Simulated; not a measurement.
# Run report: CH$_{3}$BClSi (charge +1), geometry relaxation

System: CH$_{3}$BClSi, charge +1.
Method: RKS PBE0-D4/def2-TZVP.

Figures and captions count atoms from 1; the log counts them from 0 in places.

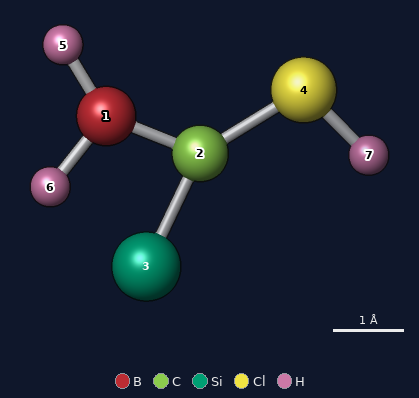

Figure 1. The starting structure (ball-and-stick view, seen on its broad side; atoms are numbered from 1 in the order of the input).

## Input file
```yaml
crystal:
  periodic: [false, false, false]
  atoms:
    - {symbol: B, position_ang: [-0.601215, 0.693522, -0.231863]}
    - {symbol: C, position_ang: [-0.157006, -0.617230, -0.698449]}
    - {symbol: Si, position_ang: [0.947028, -0.622988, 0.725556]}
    - {symbol: Cl, position_ang: [-0.724543, -1.470890, -2.114196]}
    - {symbol: H, position_ang: [-1.352185, 1.601105, -0.483445]}
    - {symbol: H, position_ang: [0.073567, 0.950549, 0.845298]}
    - {symbol: H, position_ang: [-0.017303, -2.598703, -2.099342]}
basis:
  gaussian: {orbitals: def2-TZVP}
total_charge: 1
hamiltonian: {xc: pbe0, dispersion: d4}
relax: {f_tol: 0.005, max_steps: 200}
```

Hardware: 2 threads of Arm Neoverse V2, 23 GiB of memory available, shared host.

Launch command:
```bash
dft run in.yaml --threads 2 --pin off --events-out ev --progress --plain --max-ram 4352MiB
```

## What the program printed
```
Functional definition: PBE0
  name "PBE0"
  cite "Adamo & Barone, J. Chem. Phys. 110, 6158 (1999) doi:10.1063/1.478522"
  cite "Perdew, Burke & Ernzerhof, Phys. Rev. Lett. 77, 3865 (1996) doi:10.1103/PhysRevLett.77.3865"
  parent pbe
  parameter a = 0.25
  parameter kappa = 0.804
  parameter beta = 0.06672455060314922
  exchange = (1 - a)*pbe_x(kappa = kappa, mu = beta*pi^2/3) + a*exact_x
  correlation = pbe_c(beta = beta)
1017 factors; their error is unknown
mean field evaluation 1: about -22128.6979 eV, gradient 7.4e1 eV
mean field evaluation 2: about -22075.8168 eV, gradient 1.4e2 eV
mean field evaluation 4: about -22142.4918 eV, gradient 9.2e0 eV
mean field evaluation 8: about -22142.7394 eV, gradient 2.3e-1 eV
mean field evaluation 16: about -22142.8097 eV, gradient 1.2e-4 eV
mean field -22142.80968520 eV, -813.7332469956 hartree, gradient 1.6e-5 eV, S^2 0.000000; 0 other end points of the search recorded, 0 dependent functions left out
the calculation of the forces begins
reference -22142.80971563 eV, -813.7332481139 hartree; 22, 22 occupied and 132, 132 virtual orbitals, 1017 factors
relax step   1: F+E_penalty+E_count = -22142.94276129 eV  Δ(F+E_penalty+E_count) = +0.000e0 eV  max|allowed force component| = 5.837e-1 eV/Å  Δτ_max = 0.0000 Å  (28 SCF iters, accepted)
these checks for a lower state are left out or cut short: starts, cluster_reference, orbital_swaps, neighbouring_geometries, increment
1017 factors; their error is unknown
mean field -22142.84471301 eV, -813.7345342437 hartree, gradient 1.2e-5 eV, S^2 0.000000; 0 other end points of the search recorded, 0 dependent functions left out
the calculation of the forces begins
reference -22142.84474328 eV, -813.7345353565 hartree; 22, 22 occupied and 132, 132 virtual orbitals, 1017 factors
relax step   2: F+E_penalty+E_count = -22142.97826949 eV  Δ(F+E_penalty+E_count) = -3.551e-2 eV  max|allowed force component| = 3.449e-1 eV/Å  Δτ_max = 0.0353 Å  (32 SCF iters, accepted)
these checks for a lower state are left out or cut short: starts, cluster_reference, orbital_swaps, neighbouring_geometries, increment
1017 factors; their error is unknown
mean field evaluation 32: about -22142.8553 eV, gradient 1.1e-5 eV
mean field -22142.85532626 eV, -813.7349242736 hartree, gradient 1.1e-5 eV, S^2 0.000000; 0 other end points of the search recorded, 0 dependent functions left out
the calculation of the forces begins
reference -22142.85535643 eV, -813.7349253822 hartree; 22, 22 occupied and 132, 132 virtual orbitals, 1017 factors
relax step   3: F+E_penalty+E_count = -22142.98911933 eV  Δ(F+E_penalty+E_count) = -1.085e-2 eV  max|allowed force component| = 1.483e-1 eV/Å  Δτ_max = 0.0201 Å  (32 SCF iters, accepted)
these checks for a lower state are left out or cut short: starts, cluster_reference, orbital_swaps, neighbouring_geometries, increment
1017 factors; their error is unknown
mean field -22142.85586615 eV, -813.7349441144 hartree, gradient 1.1e-5 eV, S^2 0.000000; 0 other end points of the search recorded, 0 dependent functions left out
the calculation of the forces begins
reference -22142.85589633 eV, -813.7349452234 hartree; 22, 22 occupied and 132, 132 virtual orbitals, 1017 factors
relax step   4: F+E_penalty+E_count = -22142.98968075 eV  Δ(F+E_penalty+E_count) = -5.614e-4 eV  max|allowed force component| = 3.651e-2 eV/Å  Δτ_max = 0.0039 Å  (32 SCF iters, accepted)
these checks for a lower state are left out or cut short: starts, cluster_reference, orbital_swaps, neighbouring_geometries, increment
1017 factors; their error is unknown
mean field -22142.85596970 eV, -813.7349479195 hartree, gradient 9.5e-6 eV, S^2 0.000000; 0 other end points of the search recorded, 0 dependent functions left out
the calculation of the forces begins
reference -22142.85599988 eV, -813.7349490287 hartree; 22, 22 occupied and 132, 132 virtual orbitals, 1017 factors
relax step   5: F+E_penalty+E_count = -22142.98974413 eV  Δ(F+E_penalty+E_count) = -6.338e-5 eV  max|allowed force component| = 4.289e-3 eV/Å  Δτ_max = 0.0018 Å  (24 SCF iters, accepted)
1017 factors; their error is unknown
mean field evaluation 64: about -22142.8560 eV, gradient 1.4e-5 eV
```

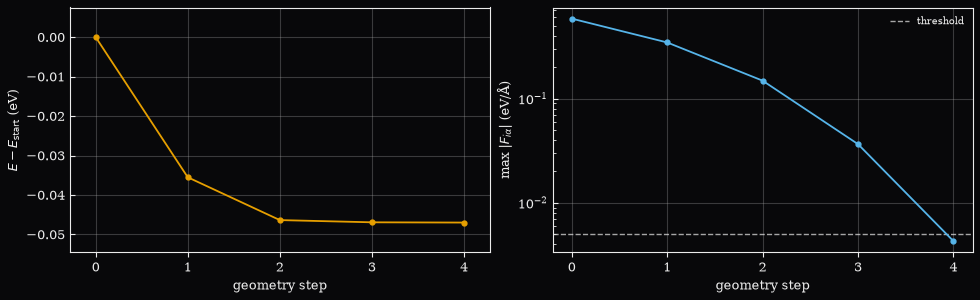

Figure 2. Progress of the relaxation, step by step (the first geometry is step 0 here and step 1 in the log).

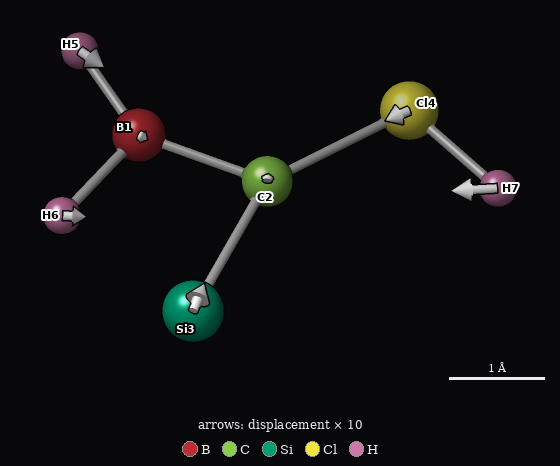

Figure 3. The starting structure with the displacements as white arrows, magnified 10 times (ball-and-stick view, seen at a tilt). The two geometries are laid on each other by the best rigid fit. The atom that moves furthest after the best rigid fit is H7 (0.052 Å). By element the largest moves are H 0.052 Å, Si 0.038 Å, Cl 0.031 Å, B 0.012 Å, C 0.011 Å. Among the contacts that change: C2–Cl4 1.748 → 1.711 Å, C2–Si3 1.802 → 1.774 Å, Cl4–H7 1.331 → 1.306 Å, B1–H5 1.205 → 1.183 Å. The energy falls by 0.047 eV in 4 geometry steps. The largest force component goes from 0.58 to 0.0043 eV/Å. (Atoms are counted from 1 in the order of the input.)

```
mean field -22142.85596970 eV, -813.7349479195 hartree, gradient 1.2e-5 eV, S^2 0.000000; 1 other end points of the search recorded, 0 dependent functions left out
the calculation of the forces begins
reference -22142.85599988 eV, -813.7349490287 hartree; 22, 22 occupied and 132, 132 virtual orbitals, 1017 factors
Total energy: -22142.98977431 eV, -813.7398651483 hartree
Atom 0 at    -0.596124     0.682909    -0.234356 Å, force     0.000631     0.000717     0.004288 eV/Å
Atom 1 at    -0.163938    -0.613697    -0.705795 Å, force     0.000143     0.002609    -0.001940 eV/Å
Atom 2 at     0.922251    -0.618782     0.696522 Å, force     0.003224    -0.003021     0.001936 eV/Å
Atom 3 at    -0.715181    -1.454529    -2.090175 Å, force    -0.000443    -0.000881     0.000223 eV/Å
Atom 4 at    -1.336330     1.570398    -0.486493 Å, force    -0.000903     0.000020    -0.002581 eV/Å
Atom 5 at     0.075136     0.927772     0.829932 Å, force    -0.002138    -0.000499    -0.002394 eV/Å
Atom 6 at    -0.017470    -2.558707    -2.066075 Å, force    -0.000514     0.001055     0.000468 eV/Å
Dipole moment:     0.090139    -0.390574    -0.194644 e Å
```

## Trajectory as extended XYZ (Å, eV, eV/Å), 5 frames, from step=1 to step=5
```
7
Properties=species:S:1:pos:R:3:forces:R:3 step=1 energy=-22142.94276
B    -0.6012    0.6935   -0.2319    0.0011  -0.0692  -0.0566
C    -0.1570   -0.6172   -0.6984    0.0419   0.1765   0.1888
Si    0.9470   -0.6230    0.7256   -0.5111   0.1329  -0.5558
Cl   -0.7245   -1.4709   -2.1142    0.5382  -0.2298   0.5151
H    -1.3522    1.6011   -0.4834    0.3105  -0.4079   0.0787
H     0.0736    0.9505    0.8453   -0.0433  -0.1863  -0.2005
H    -0.0173   -2.5987   -2.0993   -0.3373   0.5837   0.0303
7
Properties=species:S:1:pos:R:3:forces:R:3 step=2 energy=-22142.97827
B    -0.6006    0.6883   -0.2358    0.0774  -0.0629   0.0496
C    -0.1580   -0.6124   -0.6984   -0.0252  -0.0464  -0.0658
Si    0.9377   -0.6234    0.7129   -0.2765   0.0916  -0.2854
Cl   -0.7228   -1.4599   -2.1033    0.3144  -0.0751   0.3449
H    -1.3437    1.5810   -0.4879    0.0843  -0.1137   0.0194
H     0.0736    0.9333    0.8331   -0.0096  -0.0458  -0.0505
H    -0.0179   -2.5715   -2.0770   -0.1648   0.2524  -0.0121
7
Properties=species:S:1:pos:R:3:forces:R:3 step=3 energy=-22142.98912
B    -0.5979    0.6835   -0.2359    0.0500  -0.0108   0.0584
C    -0.1622   -0.6132   -0.7016   -0.0685  -0.0639  -0.1483
Si    0.9244   -0.6203    0.6982    0.0098   0.0168   0.0265
Cl   -0.7159   -1.4559   -2.0916    0.0019   0.0910   0.0786
H    -1.3369    1.5708   -0.4875   -0.0177   0.0162  -0.0115
H     0.0752    0.9274    0.8290   -0.0086   0.0043  -0.0047
H    -0.0183   -2.5570   -2.0670    0.0330  -0.0535   0.0010
7
Properties=species:S:1:pos:R:3:forces:R:3 step=4 energy=-22142.98968
B    -0.5970    0.6829   -0.2353    0.0227   0.0032   0.0293
C    -0.1625   -0.6131   -0.7055   -0.0258  -0.0113  -0.0365
Si    0.9231   -0.6201    0.6965    0.0024   0.0104   0.0111
Cl   -0.7155   -1.4543   -2.0901    0.0020   0.0102   0.0081
H    -1.3367    1.5707   -0.4868   -0.0054   0.0003  -0.0052
H     0.0746    0.9268    0.8295   -0.0017   0.0019  -0.0023
H    -0.0177   -2.5575   -2.0648    0.0057  -0.0147  -0.0045
7
Properties=species:S:1:pos:R:3:forces:R:3 step=5 energy=-22142.98974
B    -0.5961    0.6829   -0.2344    0.0006   0.0007   0.0043
C    -0.1639   -0.6137   -0.7058    0.0001   0.0026  -0.0019
Si    0.9223   -0.6188    0.6965    0.0032  -0.0030   0.0019
Cl   -0.7152   -1.4545   -2.0902   -0.0004  -0.0009   0.0002
H    -1.3363    1.5704   -0.4865   -0.0009   0.0000  -0.0026
H     0.0751    0.9278    0.8299   -0.0021  -0.0005  -0.0024
H    -0.0175   -2.5587   -2.0661   -0.0005   0.0011   0.0005
```

## Results in brief

- outcome: converged
- total energy: −22142.9898 eV
- mean-field energy: −22142.8560 eV
- dispersion energy: −0.1338 eV
- SCF solution under orbital rotations: stable
- largest force (length of the vector) at the end: 0.005 eV/Å
- wall time: 16 s (CPU time 29 s)
- peak memory: 0.32 GiB
